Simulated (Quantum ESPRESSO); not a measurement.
# Band structure of CdF₂

CdF₂ (space group Fm3̄m, No. 225), a = 5.388 Å. The plot shows bands computed with PBE and spin–orbit coupling in Quantum ESPRESSO (a plane-wave cutoff of 1279 eV). Dots are the computed points. Zero is the top of the valence band.

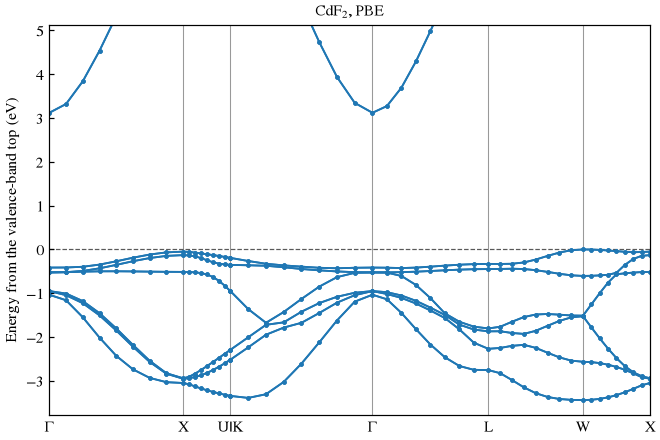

On the lines shown, the highest filled state is at W, the lowest empty one at Γ. The gap between them is 3.12 eV and indirect; the smallest vertical gap is 3.53 eV, at Γ. The uppermost set of filled bands, six in number, spans 3.4 eV on these lines. Gaps from PBE tend to fall short of measured ones, often by a third or more.

| point | highest filled (eV) | lowest empty (eV) | difference (eV) |
| --- | --- | --- | --- |
| Γ | −0.41 | 3.12 | 3.53 |
| X | −0.05 | 8.04 | 8.09 |
| U | −0.19 | 7.99 | 8.18 |
| K | −0.19 | 7.99 | 8.18 |
| L | −0.33 | 7.20 | 7.53 |
| W | 0.00 | 8.10 | 8.10 |

Some of these levels lie outside the frame of the plot.

Measured cost of this study's runs, whether or not they are used above (Quantum ESPRESSO's pw.x, PBE, spin-orbit, CdF2, 3 atoms, cutoff 94 Ry), all on 4 MPI ranks of AMD EPYC 7571, shared host:

| run | k-mesh | wall time |
| --- | --- | --- |
| SCF | 6×6×6 | 79 s |
| bands at fixed density | – | 66 s |

Each time is that of one step. Some steps read the files of earlier runs, which need not all be listed here.

[This study's Quantum ESPRESSO runs used version 7.5.]
